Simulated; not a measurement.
# Ca3GeN: element swaps in one structure, part 2 of 4

The structure type of Ca3GeN is kept and its elements are changed: Ca → Mg, N → As; N → Sb. Wanted are volume, gap and formation energy of each.

DFT PBEsol, scalar-relativistic, plane waves, PAW. Earlier steps stand in the parts before.

**4. A loose first relaxation (Mg3GeAs)**

File input.yaml:

```yaml
crystal:
  lattice:
    - [4.4960766407, 0.0, 0.0]
    - [0.0, 4.4960766407, 0.0]
    - [0.0, 0.0, 4.4960766407]
  atoms:
    - { symbol: Mg, position: [0.0, 0.5, 0.5] }
    - { symbol: Mg, position: [0.5, 0.0, 0.5] }
    - { symbol: Mg, position: [0.5, 0.5, 0.0] }
    - { symbol: Ge, position: [0.0, 0.0, 0.0] }
    - { symbol: As, position: [0.5, 0.5, 0.5] }
basis:
  ecutwfc: 420
kpoints:
  mp_grid: { grid: [4, 4, 4] }
hamiltonian:
  xc: pbesol
scf:
  occupations: { method: gaussian, width: 0.1 }
output:
  forces: true
  stress: true
  eigenvalues: true
relax:
  adjacent_minimum: "off"
  f_tol: 0.05
  max_steps: 60
  cell: { stress_tol: 0.5 }
```

Launch:

```
dft run input.yaml --threads 1 --pin off --max-ram 2560MiB --backend cpu --events-out ev --progress --plain --runs-dir out
```

Output:

```text
Warning: RAYON_NUM_THREADS=1 ignored (pool sized by the plan → 1); use --threads N
Engine: dft, aarch64-unknown-linux-gnu
Pseudopotentials: kind: paw
Pseudopotential: Mg, paw, valence charge 10, recommended cutoff 420 eV (normal), Mg.paw
Pseudopotential: Ge, paw, valence charge 14, recommended cutoff 420 eV (normal), Ge.paw
Pseudopotential: As, paw, valence charge 15, recommended cutoff 420 eV (normal), As.paw
Functional definition: PBEsol
  exchange = pbesol_x
  correlation = pbesol_c
Crystal: 5 atoms, lattice volume = 90.887 Å³
Basis set: ecut = 420 eV, 1791 PW (Γ), exchange–correlation on 64×64×64 points (8 copies of the dense FFT grid, shifted against one another)
Bands: 36, of which v1, the nominal top of the filled ones, is band 30 counted from 1 (29 counted from 0)
Symmetry: 48 space group operations
Space group: Pm-3m (ITA 221), of the structure as read, at distance tolerance 4.5e-5 Å
k-points: 10 of 64
Non-local potential: Mg, projectors of the file, l = 0: 3, l = 1: 2, l = 2: 1
Non-local potential: Ge, projectors of the file, l = 0: 2, l = 1: 2, l = 2: 3, l = 3: 1
Non-local potential: As, projectors of the file, l = 0: 2, l = 1: 2, l = 2: 3, l = 3: 1
PAW form: soft (Blöchl's): semilocal exchange-correlation on the pseudo side does not see the compensation charge
PAW frozen core: Mg, regenerated for the run's functional, and the local potential with it (the file was generated under x = pbe(κ = 0.804, μ = 0.2195149727645171), c = pbe(β = 0.06672455060314922))
PAW frozen core: Ge, regenerated for the run's functional, and the local potential with it (the file was generated under x = pbe(κ = 0.804, μ = 0.2195149727645171), c = pbe(β = 0.06672455060314922))
PAW frozen core: As, regenerated for the run's functional, and the local potential with it (the file was generated under x = pbe(κ = 0.804, μ = 0.2195149727645171), c = pbe(β = 0.06672455060314922))
PAW one-centre angular grid: Mg, 110 points (default); XC on 64 Gauss nodes
PAW one-centre angular grid: Ge, 590 points (default); XC on 64 Gauss nodes
PAW one-centre angular grid: As, 590 points (default); XC on 64 Gauss nodes
Initial density: superposition of atomic densities (neutral atoms: chi_scale 0, normalization atom), corrected by the library's trained network
Initial wavefunctions: pseudopotential atomic-orbital guess
Functional: x = pbesol(κ = 0.804, μ = 0.12345679012345678), c = pbesol(β = 0.046)
SCF iter   1: F=—  HF=-14800.793880 eV  |F-HF|=—  |Δ(HF+E_count)|=         —  Δρ=3.40e-3  dr2=1.36e-2  ethr=1.77e-3  ⟨swp⟩=5.8  Hψ=1585  notcnv=0
preconditioner: auto → Resta (q_TF=auto, 2.539 Å⁻¹)  ε∞=4.0  [insulator: Δε(μ)=0.231 eV  Ē_g=8.729 eV  σ=0.100 eV  W_gap=0.60  n_scr=26 (ndim 8)  ℏωp=15.1 eV  f_vac=0.000  D(μ)=4.69/eV (n_scr^D=32)  ε∞_Penn≈4.0]
SCF iter   2: F=—  HF=-14800.789599 eV  |F-HF|=—  |Δ(HF+E_count)|=   4.28e-3  Δρ=1.74e-3  dr2=3.95e-3  ethr=2.31e-5  ⟨swp⟩=2.5  Hψ=690  notcnv=0
SCF iter   3: F=—  HF=-14800.788721 eV  |F-HF|=—  |Δ(HF+E_count)|=   8.78e-4  Δρ=5.69e-4  dr2=3.74e-4  ethr=6.69e-6  ⟨swp⟩=2.6  Hψ=538  notcnv=0
SCF iter   4: F=—  HF=-14800.788609 eV  |F-HF|=—  |Δ(HF+E_count)|=   1.12e-4  Δρ=1.58e-4  dr2=1.77e-5  ethr=6.35e-7  ⟨swp⟩=2.0  Hψ=514  notcnv=0
SCF iter   5: F=—  HF=-14800.788535 eV  |F-HF|=—  |Δ(HF+E_count)|=   7.38e-5  Δρ=4.31e-5  dr2=1.48e-6  ethr=3.00e-8  ⟨swp⟩=2.0  Hψ=390  notcnv=0
SCF iter   6: F=-14800.788535 eV  HF=-14800.788535 eV  |F-HF|=8.89e-8  |Δ(HF+E_count)|=   1.01e-7  Δρ=8.71e-6  dr2=6.27e-8  ethr=1.69e-10  ⟨swp⟩=7.5  Hψ=1776  notcnv=0
SCF 1 converged in 6 iterations: F = -14800.788535 eV  dr2 = 6.27e-8
relax step   1: F+E_penalty+E_count = -14800.78853508 eV  Δ(F+E_penalty+E_count) = +0.000e0 eV  max|allowed force component| = 2.365e-28 eV/Å  Δτ_max = 0.0000 Å  P = +20.943 GPa  Ω = 90.887 Å³  (6 SCF iters, dr2 threshold 1.00e-7 eV, accepted)
Crystal: 5 atoms, lattice volume = 104.838 Å³
Basis set: ecut = 420 eV, 2103 PW (Γ), exchange–correlation on 64×64×64 points (8 copies of the dense FFT grid, shifted against one another)
Initial density: handed on by an earlier stage of this run
Initial wavefunctions: those handed on with the density
iter 1 solved again at ethr=1.54e-4 eV; its pass at ethr=3.10e-3 eV (dr2=9.08e-2 eV) is discarded
SCF iter   1: F=—  HF=-14801.985247 eV  |F-HF|=—  |Δ(HF+E_count)|=         —  Δρ=5.96e-3  dr2=9.10e-2  ethr=1.54e-4  ⟨swp⟩=1.7  Hψ=1914  notcnv=0
preconditioner: auto → Resta (q_TF=auto, 2.479 Å⁻¹)  ε∞=4.1  [insulator: Δε(μ)=0.192 eV  Ē_g=8.038 eV  σ=0.100 eV  W_gap=0.55  n_scr=26 (ndim 8)  ℏωp=14.0 eV  f_vac=0.000  D(μ)=4.84/eV (n_scr^D=32)  ε∞_Penn≈4.1]
SCF iter   2: F=—  HF=-14801.961407 eV  |F-HF|=—  |Δ(HF+E_count)|=   2.38e-2  Δρ=2.90e-3  dr2=1.30e-2  ethr=1.54e-4  ⟨swp⟩=2.0  Hψ=444  notcnv=0
preconditioner: auto → Kerker (q_TF=auto, 2.479 Å⁻¹)  [metal: Δε(μ)=0.070 eV  Ē_g=8.041 eV  σ=0.100 eV  W_gap=0.36  n_scr=26 (ndim 8)  ℏωp=14.0 eV  f_vac=0.000  D(μ)=4.41/eV (n_scr^D=32)]
SCF iter   3: F=—  HF=-14801.958371 eV  |F-HF|=—  |Δ(HF+E_count)|=   3.04e-3  Δρ=1.21e-3  dr2=1.89e-3  ethr=2.20e-5  ⟨swp⟩=2.0  Hψ=532  notcnv=0
SCF iter   4: F=—  HF=-14801.958046 eV  |F-HF|=—  |Δ(HF+E_count)|=   3.25e-4  Δρ=6.09e-4  dr2=5.68e-4  ethr=3.20e-6  ⟨swp⟩=2.0  Hψ=498  notcnv=0  defer=1
SCF iter   5: F=—  HF=-14801.957923 eV  |F-HF|=—  |Δ(HF+E_count)|=   1.22e-4  Δρ=1.35e-4  dr2=2.15e-5  ethr=9.63e-7  ⟨swp⟩=2.0  Hψ=518  notcnv=0  defer=1
SCF iter   6: F=—  HF=-14801.958028 eV  |F-HF|=—  |Δ(HF+E_count)|=   1.04e-4  Δρ=4.55e-5  dr2=1.73e-6  ethr=3.64e-8  ⟨swp⟩=2.0  Hψ=558  notcnv=0  defer=1
SCF iter   7: F=-14801.958026 eV  HF=-14801.958026 eV  |F-HF|=2.53e-7  |Δ(HF+E_count)|=   1.47e-6  Δρ=2.08e-5  dr2=4.27e-7  ethr=8.47e-10  ⟨swp⟩=8.8  Hψ=1712  notcnv=0
SCF 2 converged in 7 iterations: F = -14801.958026 eV  dr2 = 4.27e-7
relax step   2: F+E_penalty+E_count = -14801.95802579 eV  Δ(F+E_penalty+E_count) = -1.169e0 eV  max|allowed force component| = 2.424e-29 eV/Å  Δτ_max = 0.0000 Å  P = +7.350 GPa  Ω = 104.838 Å³  energy of the carried Pulay correction = -1.330e-3 eV  (7 SCF iters, dr2 threshold 5.00e-7 eV, accepted)
Crystal: 5 atoms, lattice volume = 114.300 Å³
Basis set: ecut = 420 eV, 2205 PW (Γ), exchange–correlation on 64×64×64 points (8 copies of the dense FFT grid, shifted against one another)
iter 1 solved again at ethr=4.07e-5 eV; its pass at ethr=3.10e-3 eV (dr2=2.40e-2 eV) is discarded
SCF iter   1: F=—  HF=-14802.224206 eV  |F-HF|=—  |Δ(HF+E_count)|=         —  Δρ=2.95e-3  dr2=2.41e-2  ethr=4.07e-5  ⟨swp⟩=2.0  Hψ=1909  notcnv=0
preconditioner: auto → Resta (q_TF=auto, 2.444 Å⁻¹)  ε∞=4.1  [insulator: Δε(μ)=0.100 eV  Ē_g=7.648 eV  σ=0.100 eV  W_gap=0.51  n_scr=26 (ndim 8)  ℏωp=13.5 eV  f_vac=0.000  D(μ)=4.59/eV (n_scr^D=32)  ε∞_Penn≈4.1]
SCF iter   2: F=—  HF=-14802.218014 eV  |F-HF|=—  |Δ(HF+E_count)|=   6.19e-3  Δρ=1.49e-3  dr2=3.70e-3  ethr=4.07e-5  ⟨swp⟩=1.9  Hψ=384  notcnv=0
SCF iter   3: F=—  HF=-14802.217289 eV  |F-HF|=—  |Δ(HF+E_count)|=   7.25e-4  Δρ=5.67e-4  dr2=4.16e-4  ethr=6.26e-6  ⟨swp⟩=2.0  Hψ=540  notcnv=0
SCF iter   4: F=—  HF=-14802.217544 eV  |F-HF|=—  |Δ(HF+E_count)|=   2.55e-4  Δρ=1.85e-4  dr2=5.16e-5  ethr=7.05e-7  ⟨swp⟩=2.1  Hψ=493  notcnv=0
SCF iter   5: F=—  HF=-14802.217529 eV  |F-HF|=—  |Δ(HF+E_count)|=   1.50e-5  Δρ=4.73e-5  dr2=2.23e-6  ethr=8.74e-8  ⟨swp⟩=2.0  Hψ=533  notcnv=0
SCF iter   6: F=-14802.217528 eV  HF=-14802.217529 eV  |F-HF|=5.88e-7  |Δ(HF+E_count)|=   1.84e-7  Δρ=1.94e-5  dr2=4.29e-7  ethr=8.47e-10  ⟨swp⟩=8.2  Hψ=1905  notcnv=0
SCF 3 converged in 6 iterations: F = -14802.217528 eV  dr2 = 4.29e-7
relax step   3: F+E_penalty+E_count = -14802.21752846 eV  Δ(F+E_penalty+E_count) = -2.595e-1 eV  max|allowed force component| = 1.729e-29 eV/Å  Δτ_max = 0.0000 Å  P = +1.817 GPa  Ω = 114.300 Å³  energy of the carried Pulay correction = -2.130e-3 eV  (6 SCF iters, dr2 threshold 5.00e-7 eV, accepted)
Crystal: 5 atoms, lattice volume = 118.994 Å³
Basis set: ecut = 420 eV, 2325 PW (Γ), exchange–correlation on 64×64×64 points (8 copies of the dense FFT grid, shifted against one another)
iter 1 solved again at ethr=6.90e-6 eV; its pass at ethr=3.10e-3 eV (dr2=4.07e-3 eV) is discarded
SCF iter   1: F=—  HF=-14802.239921 eV  |F-HF|=—  |Δ(HF+E_count)|=         —  Δρ=1.23e-3  dr2=4.09e-3  ethr=6.90e-6  ⟨swp⟩=2.1  Hψ=1983  notcnv=0
preconditioner: auto → Resta (q_TF=auto, 2.427 Å⁻¹)  ε∞=4.1  [insulator: Δε(μ)=0.137 eV  Ē_g=7.485 eV  σ=0.100 eV  W_gap=0.66  n_scr=26 (ndim 8)  ℏωp=13.2 eV  f_vac=0.000  D(μ)=4.50/eV (n_scr^D=32)  ε∞_Penn≈4.1]
SCF iter   2: F=—  HF=-14802.238876 eV  |F-HF|=—  |Δ(HF+E_count)|=   1.04e-3  Δρ=6.48e-4  dr2=6.85e-4  ethr=6.90e-6  ⟨swp⟩=1.8  Hψ=381  notcnv=0
SCF iter   3: F=—  HF=-14802.238753 eV  |F-HF|=—  |Δ(HF+E_count)|=   1.23e-4  Δρ=2.39e-4  dr2=7.75e-5  ethr=1.16e-6  ⟨swp⟩=2.1  Hψ=561  notcnv=0
SCF iter   4: F=—  HF=-14802.239165 eV  |F-HF|=—  |Δ(HF+E_count)|=   4.12e-4  Δρ=7.90e-5  dr2=9.53e-6  ethr=1.31e-7  ⟨swp⟩=2.0  Hψ=509  notcnv=0
SCF iter   5: F=-14802.239161 eV  HF=-14802.239162 eV  |F-HF|=2.24e-7  |Δ(HF+E_count)|=   3.35e-6  Δρ=1.99e-5  dr2=4.53e-7  ethr=8.47e-10  ⟨swp⟩=6.2  Hψ=2045  notcnv=0
SCF 4 converged in 5 iterations: F = -14802.239161 eV  dr2 = 4.53e-7
relax step   4: F+E_penalty+E_count = -14802.23916132 eV  Δ(F+E_penalty+E_count) = -2.163e-2 eV  max|allowed force component| = 3.865e-30 eV/Å  Δτ_max = 0.0000 Å  P = -0.256 GPa  Ω = 118.994 Å³  energy of the carried Pulay correction = -2.501e-3 eV  (5 SCF iters, dr2 threshold 5.00e-7 eV, accepted)
Basis set: ecut = 420 eV, 2325 PW (Γ), exchange–correlation on 72×72×72 points (8 copies of the dense FFT grid, shifted against one another)
Initial wavefunctions: pseudopotential atomic-orbital guess (no wavefunctions were taken with the density)
iter 1 solved again at ethr=5.38e-7 eV; its pass at ethr=3.10e-3 eV (dr2=3.18e-4 eV) is discarded
SCF iter   1: F=—  HF=-14802.238304 eV  |F-HF|=—  |Δ(HF+E_count)|=         —  Δρ=2.58e-3  dr2=2.08e-4  ethr=5.38e-7  ⟨swp⟩=2.7  Hψ=2390  notcnv=0
preconditioner: auto → Resta (q_TF=auto, 2.427 Å⁻¹)  ε∞=4.1  [insulator: Δε(μ)=0.149 eV  Ē_g=7.493 eV  σ=0.100 eV  W_gap=0.71  n_scr=26 (ndim 8)  ℏωp=13.2 eV  f_vac=0.000  D(μ)=4.39/eV (n_scr^D=32)  ε∞_Penn≈4.1]
SCF iter   2: F=—  HF=-14802.250411 eV  |F-HF|=—  |Δ(HF+E_count)|=   1.21e-2  Δρ=1.31e-3  dr2=6.58e-5  ethr=3.52e-7  ⟨swp⟩=2.0  Hψ=486  notcnv=0
SCF iter   3: F=—  HF=-14802.253402 eV  |F-HF|=—  |Δ(HF+E_count)|=   2.99e-3  Δρ=4.03e-4  dr2=5.77e-6  ethr=1.12e-7  ⟨swp⟩=2.0  Hψ=480  notcnv=0
SCF iter   4: F=—  HF=-14802.253692 eV  |F-HF|=—  |Δ(HF+E_count)|=   2.90e-4  Δρ=1.63e-5  dr2=1.60e-7  ethr=9.78e-9  ⟨swp⟩=2.0  Hψ=461  notcnv=0
SCF iter   5: F=—  HF=-14802.253694 eV  |F-HF|=—  |Δ(HF+E_count)|=   2.18e-6  Δρ=4.13e-6  dr2=2.41e-8  ethr=2.72e-10  ⟨swp⟩=2.0  Hψ=510  notcnv=0
SCF iter   6: F=-14802.253694 eV  HF=-14802.253694 eV  |F-HF|=2.18e-9  |Δ(HF+E_count)|=  1.80e-10  Δρ=1.03e-6  dr2=2.77e-9  ethr=8.47e-12  ⟨swp⟩=4.5  Hψ=1190  notcnv=0
SCF 5 converged in 6 iterations: F = -14802.253694 eV  dr2 = 2.77e-9
relax step   5: F+E_penalty+E_count = -14802.25369384 eV  Δ(F+E_penalty+E_count) = -1.453e-2 eV  max|allowed force component| = 1.425e-29 eV/Å  Δτ_max = 0.0000 Å  P = +0.008 GPa  Ω = 118.994 Å³  stress off target by 7.52e-3 GPa  SCF on the basis re-selected at this cell (its energy is not comparable with the rows above)  (6 SCF iters)
basis re-selected at this cell: Δ(F+E_penalty+E_count) = -1.453e-2 eV, ΔP = +0.264 GPa vs the last step (what re-selecting the basis moved, of the pressure what is left beyond the Pulay correction that the steps carried, after the strain that the cell walked since its last selection, with what the two solves' SCF thresholds leave and, on support functions, any second-order correction that the steps lacked; it is no measure of the basis error at this ecutwfc). The dense FFT grid was sized anew with the basis: this SCF ran on 36×36×36 points, the steps before it on 32×32×32, so part of this shift can come from that change (see relax.cell in the input reference). This SCF's stress stands 7.52e-3 GPa from its target on what of the cell is left free (relax.cell.stress_tol is 5.00e-1 GPa) and its largest allowed force component is 1.43e-29 eV/Å (relax.f_tol is 5.00e-2 eV/Å): within both
SCF converged after 6 iterations
Free energy (F): -14802.253694 eV
Harris-Foulkes:  -14802.253694 eV  (|F-HF|=2.18e-9)
Internal energy: -14802.231822 eV  (E = F + TS)
E sigma→0 (E₀):  -14802.242758 eV
Entropy (-TS):   -0.021872 eV (-4.374 meV/atom)
Fermi energy:    6.485006 eV
--- Per-component energies (eV) ---
  E_band       = -1516.501311
  E_kinetic    = 441.461205
  E_local      = -9594.806920  (includes V_loc(G=0)·N_el)
  E_nonlocal   = 36.446036
  E_hartree    = 4006.458305
  E_xc         = -238.863338
  E_vxc        = -254.353225  (∫ρ·V_xc dr)
  E_paw        = -4613.231662  (= ΣΔE_a)
  E_vpaw       = -158.168522  (= ΣTr[D̂ρ^β])
  E_aug_tail   = 0.000246  (compensation charges beyond the density's cutoff)
  E_ewald      = -4841.756645
  E_core_change = 2.060952  (= ΣΔE_core)
  E_smearing   = -0.021872  (= −TS)
  E_closure    = 0.000000  (closes the sum)
  Σ components = -14802.253694   (vs F -14802.253694, Δ=0.00e0)
--- Forces (eV/Å), atoms counted from 1 ---
  atom   1  Mg     0.00000000    -0.00000000     0.00000000
  atom   2  Mg     0.00000000    -0.00000000     0.00000000
  atom   3  Mg     0.00000000     0.00000000     0.00000000
  atom   4  Ge     0.00000000    -0.00000000    -0.00000000
  atom   5  As     0.00000000    -0.00000000     0.00000000
  max |Σ_I F_I| component: 3.39e-29 eV/Å
--- Stress (GPa, compression-positive) ---
        0.007523       0.000000       0.000000
        0.000000       0.007523       0.000000
        0.000000       0.000000       0.007523
  P = ⅓ Tr σ = 0.0075 GPa (0.075 kbar)
--- Band table (eV; the first three rows and the last of 10) ---
  k-point 0: bands = ["-69.8484", "-69.8475", "-69.8475", "-36.7958", "-36.7958", "-36.7958", "-36.7933", "-36.7933", "-36.7933", "-36.7812", "-36.7812", "-36.7812", "-28.9390", "-28.9390", "-28.9111", "-28.9111", "-28.9111", "-17.4643", "-17.4643", "-17.4643", "-17.4623", "-17.4623", "-5.5794", "-1.0132", "2.6998", "2.6998", "2.6998", "6.6225", "6.6225", "6.9010", "7.0779", "7.0779", "7.0779", "10.9479", "10.9479", "10.9479"]
  k-point 1: bands = ["-69.8483", "-69.8476", "-69.8475", "-36.7953", "-36.7953", "-36.7952", "-36.7935", "-36.7935", "-36.7934", "-36.7825", "-36.7815", "-36.7815", "-28.9390", "-28.9378", "-28.9111", "-28.9111", "-28.9111", "-17.4644", "-17.4644", "-17.4643", "-17.4623", "-17.4621", "-5.4775", "-1.1343", "2.3779", "2.8501", "2.8501", "4.9146", "6.6065", "6.6065", "6.9876", "8.1116", "9.2792", "10.0383", "10.4843", "10.4843"]
  k-point 2: bands = ["-69.8481", "-69.8478", "-69.8475", "-36.7946", "-36.7946", "-36.7944", "-36.7939", "-36.7939", "-36.7934", "-36.7840", "-36.7818", "-36.7818", "-28.9390", "-28.9365", "-28.9111", "-28.9110", "-28.9110", "-17.4644", "-17.4644", "-17.4643", "-17.4623", "-17.4619", "-5.3660", "-1.2994", "2.3580", "3.0306", "3.0306", "3.9217", "6.1230", "6.1230", "7.7912", "8.5382", "9.9328", "11.1612", "11.1612", "11.1696"]
  k-point 9: bands = ["-69.8478", "-69.8478", "-69.8478", "-36.7972", "-36.7972", "-36.7972", "-36.7919", "-36.7907", "-36.7907", "-36.7907", "-36.7800", "-36.7800", "-28.9353", "-28.9353", "-28.9109", "-28.9109", "-28.9109", "-17.4646", "-17.4646", "-17.4646", "-17.4616", "-17.4616", "-5.0452", "-0.5243", "1.8397", "1.8397", "1.8397", "4.2060", "4.2060", "4.2060", "10.6996", "10.6996", "10.6996", "12.0499", "12.0499", "12.0499"]
--- Relaxed structure (4 steps of the walk, 4 accepted, 1 SCFs on fresh bases) ---
  F+E_penalty+E_count = -14802.25369384 eV   max|allowed force component| = 1.425e-29 eV/Å   (the final SCF, on the basis selected at the relaxed cell)
  cell:  # Å, volume = 118.9940 Å³
    - [4.9186014603731705, 4.81482486096809e-35, -2.5679065925163143e-34]
    - [4.81482486096809e-35, 4.918601460373171, 0.0]
    - [-7.703719777548943e-34, 0.0, 4.9186014603731705]
  atoms:
    - { symbol: Mg, position: [-1.4392825412633078e-33, 0.5, 0.5] }
    - { symbol: Mg, position: [0.5, 6.853726386985472e-35, 0.5] }
    - { symbol: Mg, position: [0.5, 0.5, -5.711438655796746e-35] }
    - { symbol: Ge, position: [1.0166360807337323e-33, -1.0280589580459056e-34, 1.713431596742193e-34] }
    - { symbol: As, position: [0.5, 0.5, 0.5] }
```

Wall time 15 s (1 thread of Arm Neoverse V1, shared host); peak memory 0.38 GiB.

The steps of the relaxation:

```csv
step,E - E(step 1) (eV/cell),largest force component (eV/Å),pressure (GPa),volume (Å³)
1,0.0000,0.0000,20.94,90.89
2,-1.1695,0.0000,7.35,104.84
3,-1.4290,0.0000,1.82,114.30
4,-1.4506,0.0000,-0.26,118.99
5,-1.4652,0.0000,0.01,118.99
```

Step 1 is the start. Step 5 repeats the geometry before it on a plane-wave basis chosen anew for that cell, so its energy need not be comparable with the rows above.

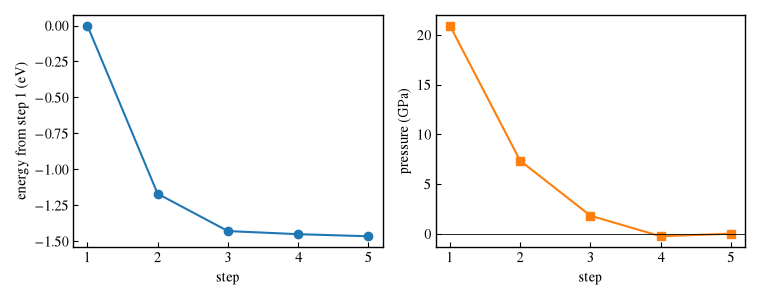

Energy and pressure along the relaxation.

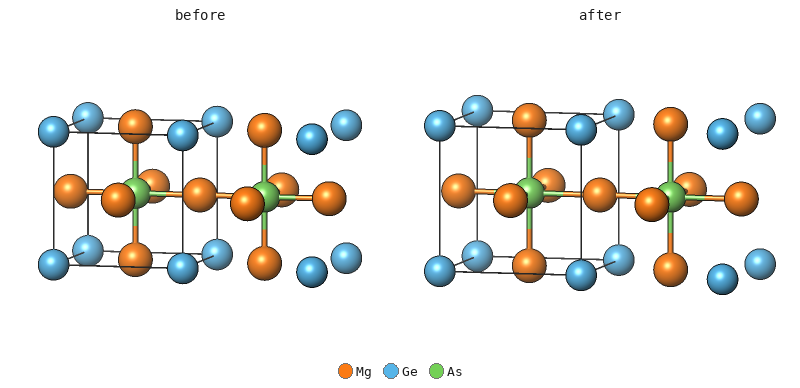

Before and after, at one scale.

|  | before | after | change |
| --- | --- | --- | --- |
| a (Å) | 4.496 | 4.919 | +9.4 % |
| b (Å) | 4.496 | 4.919 | +9.4 % |
| c (Å) | 4.496 | 4.919 | +9.4 % |
| volume (Å³/atom) | 18.18 | 23.80 | +30.9 % |
| shortest distance (Å) | 2.248 | 2.459 | +9.4 % |
| space group (0.01 Å) | Pm-3m | Pm-3m | same |

The run keeps the 48 symmetry operations of the start, so it could not have lowered the symmetry.

**5. Relaxing cell and atoms (Mg3GeAs)**

Edit input.yaml of step 4 so:

```diff
@@ -2,5 +2,5 @@
   lattice:
-    - [4.4960766407, 0.0, 0.0]
-    - [0.0, 4.4960766407, 0.0]
-    - [0.0, 0.0, 4.4960766407]
+    - [4.9186014604, 0.0, 0.0]
+    - [0.0, 4.9186014604, 0.0]
+    - [0.0, 0.0, 4.9186014604]
   atoms:
@@ -14,3 +14,3 @@
 kpoints:
-  mp_grid: { grid: [4, 4, 4] }
+  mp_grid: { grid: [8, 8, 8] }
 hamiltonian:
@@ -25,4 +25,4 @@
   adjacent_minimum: "off"
-  f_tol: 0.05
+  f_tol: 0.01
   max_steps: 60
-  cell: { stress_tol: 0.5 }
+  cell: { stress_tol: 0.1 }
```

Launch:

```
dft run input.yaml --threads 1 --pin off --max-ram 2560MiB --backend cpu --events-out ev --progress --plain --runs-dir out
```

Output, shortened:

```text
Warning: RAYON_NUM_THREADS=1 ignored (pool sized by the plan → 1); use --threads N
[...]
[... 5 set-up lines as earlier in the session ...]
[...]
Crystal: 5 atoms, lattice volume = 118.994 Å³
[...]
  F+E_penalty+E_count = -14802.31149288 eV   max|allowed force component| = 4.276e-29 eV/Å   (the final SCF, on the basis selected at the relaxed cell)
  cell:  # Å, volume = 118.9940 Å³
    - [4.9186014604, 0.0, 0.0]
    - [0.0, 4.9186014604, 0.0]
    - [0.0, 0.0, 4.9186014604]
  atoms:
    - { symbol: Mg, position: [0.0, 0.5, 0.5] }
    - { symbol: Mg, position: [0.5, 0.0, 0.5] }
    - { symbol: Mg, position: [0.5, 0.5, 0.0] }
    - { symbol: Ge, position: [0.0, 0.0, 0.0] }
    - { symbol: As, position: [0.5, 0.5, 0.5] }
```

Run time: 23 s. Hardware: 1 thread of Arm Neoverse V1, shared host; peak memory 0.44 GiB.

Relaxation path:

```csv
step,energy from step 1 (eV/cell),largest force component (eV/Å),pressure (GPa),volume (Å³)
1,0.0000,0.0000,0.05,118.99
2,0.0000,0.0000,0.05,118.99
```

Step 1 is the start. Step 2 repeats the geometry before it on a plane-wave basis chosen anew for that cell, so its energy need not be comparable with the rows above.

|  | before | after | change |
| --- | --- | --- | --- |
| a (Å) | 4.919 | 4.919 | 0.0 % |
| b (Å) | 4.919 | 4.919 | 0.0 % |
| c (Å) | 4.919 | 4.919 | 0.0 % |
| volume (Å³/atom) | 23.80 | 23.80 | 0.0 % |
| shortest distance (Å) | 2.459 | 2.459 | 0.0 % |
| space group (0.01 Å) | Pm-3m | Pm-3m | same |

The run keeps the 48 symmetry operations of the start, so it could not have lowered the symmetry.

**6. N → Sb: the starting cell**

The start of Ca3GeSb: fractional positions of relaxed Ca3GeN, cell scaled by 1.064, a guess from tabulated radii.

(Continued in part 3 of 4.)
